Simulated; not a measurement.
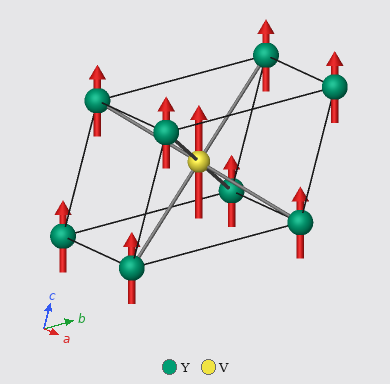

The crystal in a ball-and-stick representation, seen slightly off an axis. The parallelepiped is the simulation cell. Arrows are the site magnetic moments above 0.25 μB; longer means larger, and red and blue are up and down (without spin-orbit coupling the axis itself is arbitrary).

This is the state reached for YV. Theory: DFT PBEsol, scalar-relativistic, plane waves, PAW. Numerical settings: plane-wave cutoff 420 eV, k-grid 12×12×12, Gaussian smearing of 0.1 eV, collinear spins.

What order do the moments form, and how large are they?

Ferromagnetic (within this cell). Site moments: 1 Y +0.3 μB and 1 V +3.1 μB. The net spin moment of the whole cell is 4.0 μB, including what lies between the atoms and on sites without an arrow.

Starting structure: a structure listed in the Materials Project, with elements exchanged, so it need not be a known form of the compound. The cell was then strained or its atoms displaced on purpose. It was run through an electronic-structure code as a DFT input.

At this level of theory the cell isn't at rest (stretched, at -9 GPa), so its distances can differ from those at equilibrium, the more so the softer the solid, and its magnetic state may change on relaxation.

Timing: the PBEsol single point behind this (2 atoms in its input) took 23 s of wall time on one thread (processor not recorded). The program was a development build.
